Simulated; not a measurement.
# MnHO₂: which moments are parallel?

MnHO₂, orthorhombic, space group Pmn2₁ (No. 31). Collinear spins, PBE. Red arrows stand for moments up, blue ones for moments down; the arrows' direction in space is only a way to draw them. Other atoms are drawn small. Thin lines mark a cell that repeats in the calculation.

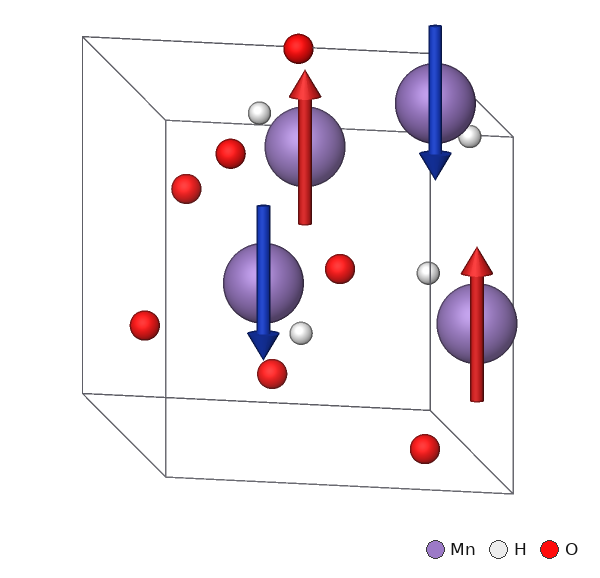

The Mn atoms carry 3.08 μB each, as the program attributes them to the atoms. Counted once each, as many moments point up as down, so the order is antiferromagnetic. Seen from any one Mn atom, both Mn at 2.89 Å are antiparallel; of the 4 Mn at 3.61 Å, 2 are parallel and 2 antiparallel; of the 4 Mn at 3.85 Å, 2 are parallel and 2 antiparallel. Without a Hubbard U, PBE tends to make the moments of such a compound too small and may leave it a metal where the real one insulates. Whether this order is the lowest in energy takes runs of other orders to tell.

Run time: 17 s on 4 threads of Arm Neoverse V2, shared host (SCF, PBE, spin-polarised, MnHO2, 16 atoms, k-mesh 5×5×4, cutoff 420 eV).
